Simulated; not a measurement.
# The arsenic atom (quartet): the correlation ladder, def2-SVP, part 2 of 2

Gaussian basis; def2-SVP, core rule «outside noble gas», up to 14 orbitals frozen. Earlier steps stand in the parts before.

**12. CASSCF and MRCISD+Q, 5 electrons in 4 orbitals**

Input file in.yaml:

```yaml
crystal:
  periodic: [false, false, false]
  atoms:
    - {symbol: As, position_ang: [0.000000, 0.000000, 0.000000]}
basis:
  gaussian: {orbitals: def2-SVP}
magnetization: {spin_polarized: false, initial_magnetization: 3}
correlation: {method: fic_mrcisd_q, electrons: outside_noble_gas, active_space: {window: {electrons: 5, orbitals: 4}, shells: [{species: As, l: s, shell: 4}, {species: As, l: p, shell: 4}]}}
```

On the command line:

```bash
$ dft run in.yaml --threads 1 --pin off --events-out ev --progress --plain --max-ram 2393MiB
```

The log of the run:

```text
Functional definition: HF
  name "HF"
  cite "Fock, Z. Phys. 61, 126 (1930) doi:10.1007/BF01340294"
  parent pbe
  exchange = exact_x
  correlation = 0
288 factors; integrals over basis functions are off by at most 4.7e-8 eV
mean field evaluation 1: about -60787.7767 eV, gradient 3.8e0 eV
mean field evaluation 2: about -60787.7767 eV, gradient 3.8e0 eV
mean field evaluation 4: about -60787.9528 eV, gradient 5.8e-1 eV
mean field evaluation 8: about -60787.9542 eV, gradient 3.0e-5 eV
mean field -60787.95418570 eV, -2233.9161127691 hartree, gradient 9.3e-6 eV, S^2 3.750000; 0 other end points of the search recorded, 0 dependent functions left out
reference -60787.95418570 eV, -2233.9161127691 hartree; 18, 15 occupied and 14, 17 virtual orbitals, 288 factors
state -60787.95418570 eV, -2233.9161127691 hartree
contracted CI cycle   1: correlation 0.00000000 eV, 0.0000000000 hartree, residual 9.14e0 eV
contracted CI cycle   2: correlation -1.89150490 eV, -0.0695115228 hartree, residual 1.22e0 eV
contracted CI cycle   3: correlation -1.92144985 eV, -0.0706119797 hartree, residual 1.03e-1 eV
contracted CI cycle   4: correlation -1.92168650 eV, -0.0706206762 hartree, residual 1.59e-2 eV
contracted CI cycle   5: correlation -1.92169127 eV, -0.0706208517 hartree, residual 2.54e-3 eV
contracted CI cycle   6: correlation -1.92169138 eV, -0.0706208555 hartree, residual 4.15e-4 eV
state -60787.95418570 eV, -2233.9161127691 hartree; corrected -60789.97063866 eV, -2233.9902160489 hartree
Total energy: -60789.97063866 eV, -2233.9902160489 hartree
Checks for a lower state left out: starts, orbital_swaps
```

Wall time 0.66 s (1 thread of Arm Neoverse N1, shared host).

From the report: 1 determinant; active occupations 2.00, 1.00, 1.00, 1.00.

**13. CASSCF and MRCISD+Q(relaxed), 5 electrons in 4 orbitals**

Input file in.yaml:

```yaml
crystal:
  periodic: [false, false, false]
  atoms:
    - {symbol: As, position_ang: [0.000000, 0.000000, 0.000000]}
basis:
  gaussian: {orbitals: def2-SVP}
magnetization: {spin_polarized: false, initial_magnetization: 3}
correlation: {method: fic_mrcisd_q_relaxed, electrons: outside_noble_gas, active_space: {window: {electrons: 5, orbitals: 4}, shells: [{species: As, l: s, shell: 4}, {species: As, l: p, shell: 4}]}}
```

Launched as before.

The log of the run:

```text
Functional definition: HF
  name "HF"
  cite "Fock, Z. Phys. 61, 126 (1930) doi:10.1007/BF01340294"
  parent pbe
  exchange = exact_x
  correlation = 0
288 factors; integrals over basis functions are off by at most 4.7e-8 eV
mean field evaluation 1: about -60787.7767 eV, gradient 3.8e0 eV
mean field evaluation 2: about -60787.7767 eV, gradient 3.8e0 eV
mean field evaluation 4: about -60787.9528 eV, gradient 5.8e-1 eV
mean field evaluation 8: about -60787.9542 eV, gradient 3.0e-5 eV
mean field -60787.95418570 eV, -2233.9161127691 hartree, gradient 9.3e-6 eV, S^2 3.750000; 0 other end points of the search recorded, 0 dependent functions left out
reference -60787.95418570 eV, -2233.9161127691 hartree; 18, 15 occupied and 14, 17 virtual orbitals, 288 factors
state -60787.95418570 eV, -2233.9161127691 hartree
contracted CI cycle   1: correlation 0.00000000 eV, 0.0000000000 hartree, residual 9.14e0 eV
contracted CI cycle   2: correlation -1.89150490 eV, -0.0695115228 hartree, residual 1.22e0 eV
contracted CI cycle   3: correlation -1.92144985 eV, -0.0706119797 hartree, residual 1.03e-1 eV
contracted CI cycle   4: correlation -1.92168650 eV, -0.0706206762 hartree, residual 1.59e-2 eV
contracted CI cycle   5: correlation -1.92169127 eV, -0.0706208517 hartree, residual 2.54e-3 eV
contracted CI cycle   6: correlation -1.92169138 eV, -0.0706208555 hartree, residual 4.15e-4 eV
state -60787.95418570 eV, -2233.9161127691 hartree; corrected -60789.97063866 eV, -2233.9902160489 hartree
Total energy: -60789.97063866 eV, -2233.9902160489 hartree
Checks for a lower state left out: starts, orbital_swaps
```

Run time: 0.7 s. Hardware: 1 thread of Arm Neoverse N1, shared host.

From the report: 1 determinant; active occupations 2.00, 1.00, 1.00, 1.00.

**14. CASSCF and NEVPT4(SD), 5 electrons in 4 orbitals**

Input file in.yaml:

```yaml
crystal:
  periodic: [false, false, false]
  atoms:
    - {symbol: As, position_ang: [0.000000, 0.000000, 0.000000]}
basis:
  gaussian: {orbitals: def2-SVP}
magnetization: {spin_polarized: false, initial_magnetization: 3}
correlation: {method: fic_nevpt4_sd, electrons: outside_noble_gas, active_space: {window: {electrons: 5, orbitals: 4}, shells: [{species: As, l: s, shell: 4}, {species: As, l: p, shell: 4}]}}
```

The command is unchanged.

The log of the run:

```text
Functional definition: HF
  name "HF"
  cite "Fock, Z. Phys. 61, 126 (1930) doi:10.1007/BF01340294"
  parent pbe
  exchange = exact_x
  correlation = 0
288 factors; integrals over basis functions are off by at most 4.7e-8 eV
mean field evaluation 1: about -60787.7767 eV, gradient 3.8e0 eV
mean field evaluation 2: about -60787.7767 eV, gradient 3.8e0 eV
mean field evaluation 4: about -60787.9528 eV, gradient 5.8e-1 eV
mean field evaluation 8: about -60787.9542 eV, gradient 3.0e-5 eV
mean field -60787.95418570 eV, -2233.9161127691 hartree, gradient 9.3e-6 eV, S^2 3.750000; 0 other end points of the search recorded, 0 dependent functions left out
reference -60787.95418570 eV, -2233.9161127691 hartree; 18, 15 occupied and 14, 17 virtual orbitals, 288 factors
state -60787.95418570 eV, -2233.9161127691 hartree
state -60787.95418570 eV, -2233.9161127691 hartree; corrected -60789.93765440 eV, -2233.9890038997 hartree
Total energy: -60789.93765440 eV, -2233.9890038997 hartree
Checks for a lower state left out: starts, orbital_swaps
```

Wall time 0.63 s (1 thread of Arm Neoverse N1, shared host).

From the report: 1 determinant; active occupations 2.00, 1.00, 1.00, 1.00.

**15. CASSCF and NEVPT2, 5 electrons in 4 orbitals**

Input file in.yaml:

```yaml
crystal:
  periodic: [false, false, false]
  atoms:
    - {symbol: As, position_ang: [0.000000, 0.000000, 0.000000]}
basis:
  gaussian: {orbitals: def2-SVP}
magnetization: {spin_polarized: false, initial_magnetization: 3}
correlation: {method: sc_nevpt2, electrons: outside_noble_gas, active_space: {window: {electrons: 5, orbitals: 4}, shells: [{species: As, l: s, shell: 4}, {species: As, l: p, shell: 4}]}}
```

Same command.

The log of the run:

```text
Functional definition: HF
  name "HF"
  cite "Fock, Z. Phys. 61, 126 (1930) doi:10.1007/BF01340294"
  parent pbe
  exchange = exact_x
  correlation = 0
288 factors; integrals over basis functions are off by at most 4.7e-8 eV
mean field evaluation 1: about -60787.7767 eV, gradient 3.8e0 eV
mean field evaluation 2: about -60787.7767 eV, gradient 3.8e0 eV
mean field evaluation 4: about -60787.9528 eV, gradient 5.8e-1 eV
mean field evaluation 8: about -60787.9542 eV, gradient 3.0e-5 eV
mean field -60787.95418570 eV, -2233.9161127691 hartree, gradient 9.3e-6 eV, S^2 3.750000; 0 other end points of the search recorded, 0 dependent functions left out
reference -60787.95418570 eV, -2233.9161127691 hartree; 18, 15 occupied and 14, 17 virtual orbitals, 288 factors
state -60787.95418570 eV, -2233.9161127691 hartree
state -60787.95418570 eV, -2233.9161127691 hartree; corrected -60789.51187200 eV, -2233.9733566848 hartree
Total energy: -60789.51187200 eV, -2233.9733566848 hartree
Checks for a lower state left out: starts, orbital_swaps
```

It took 0.42 s on 1 thread of Arm Neoverse N1, shared host.

From the report: 1 determinant; active occupations 2.00, 1.00, 1.00, 1.00.

**16. Natural occupations**

Natural occupations of the CASSCF valence state about the gap (report; correlated orbitals 1 to 4): 2.000, 1.000, 1.000, 1.000. The count of effectively unpaired electrons, Σ n²(2 − n)², is 3.00; a single determinant of this spin has 3.

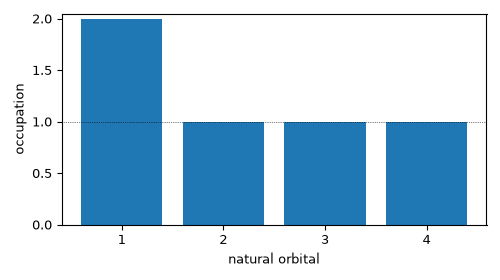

Natural occupations of the CASSCF valence state.

**17. The ladder**

The yardstick is UCCSDTQ, where the cluster series has nearly closed. Rows without a time come out of other runs: HF, MP2 and CCSD of CCSD(T), CCSDT of CCSDT(Q), CASSCF and MRCISD of the multireference runs.

Differences are taken before rounding.

```csv
method,energy from the lowest RHF (kJ/mol),from UCCSDTQ (kJ/mol),time
RHF,0.0,+192.3,
UHF,-2.1,+190.2,
RMP2,-148.4,+43.9,
UMP2,-150.1,+42.2,
CISD,-185.8,+6.5,0.6 s
RCCSD,-187.3,+5.0,
UCCSD,-189.0,+3.3,
RCCSD(T),-189.8,+2.5,0.54 s
UCCSD(T),-191.5,+0.8,0.49 s
BCCD(T),-189.8,+2.5,0.64 s
RCCSDT,-190.3,+1.9,
UCCSDT,-192.1,+0.2,
CISDTQ,-190.5,+1.8,1.9 s
RCCSDT(Q),-190.5,+1.8,2 s
UCCSDT(Q),-192.2,0.0,1.8 s
RCCSDTQ,-190.5,+1.7,6.5 s
UCCSDTQ,-192.3,0,6.5 s
CASSCF valence,0.0,+192.3,
NEVPT2 valence,-150.3,+42.0,0.42 s
NEVPT4(SD) valence,-191.4,+0.9,0.63 s
MRCISD valence,-185.4,+6.9,
MRCISD+Q valence,-194.6,-2.3,0.66 s
MRCISD+Q(relaxed) valence,-194.6,-2.3,0.7 s
```

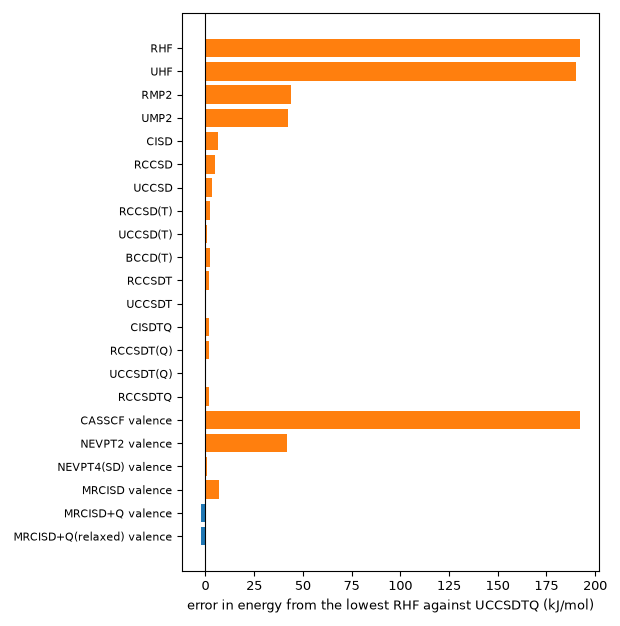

How far each level lands from UCCSDTQ.

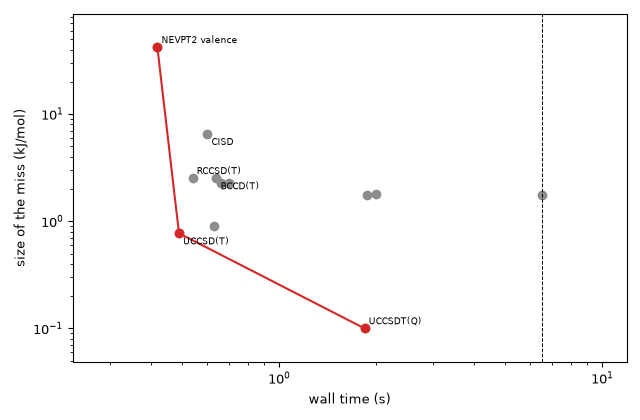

Miss against cost. Red marks the levels that no quicker level drawn beats (of those quicker than the yardstick), and the dashed line is the time of UCCSDTQ. Only those levels and the largest misses are named. Misses under 0.1 kJ/mol are drawn at that value. Times are from a shared host. Runs this short are mostly start-up, so their order is noise.

**18. What came out**

This closing draws on all 2 parts.

| quantity | value |
| --- | --- |
| UCCSDTQ below the RHF energy | -1.9929 eV |
| RMP2 from UCCSDTQ | +43.9 kJ/mol |
| UMP2 from UCCSDTQ | +42.2 kJ/mol |
| RCCSD from UCCSDTQ | +5.0 kJ/mol |
| RCCSD(T) from UCCSDTQ | +2.5 kJ/mol |
| UCCSD(T) from UCCSDTQ | +0.8 kJ/mol |
| RCCSDT(Q) from UCCSDTQ | +1.8 kJ/mol |
| UCCSDT(Q) from UCCSDTQ | 0.0 kJ/mol |
| NEVPT2 valence from UCCSDTQ | +42.0 kJ/mol |
| NEVPT4(SD) valence from UCCSDTQ | +0.9 kJ/mol |
| MRCISD+Q valence from UCCSDTQ | -2.3 kJ/mol |
| levels within 1 kcal/mol (43 meV) | UCCSD, RCCSD(T), UCCSD(T), BCCD(T), RCCSDT, UCCSDT, CISDTQ, RCCSDT(Q), UCCSDT(Q), RCCSDTQ, NEVPT4(SD) valence, MRCISD+Q valence, MRCISD+Q(relaxed) valence |
| T1 diagnostic | 0.002 |
| effectively unpaired electrons | 3.00 |

RCCSD(T) lands +2.5 kJ/mol from the yardstick (1.3 % of the correlation energy). One determinant dominates. Of the multireference levels listed NEVPT4(SD) valence comes nearest in total energy (+0.9 kJ/mol), which doesn't show that its space is the better one. These misses are within one basis, not against nature; the frozen cores of restricted and unrestricted runs differ, which can shift their rows.
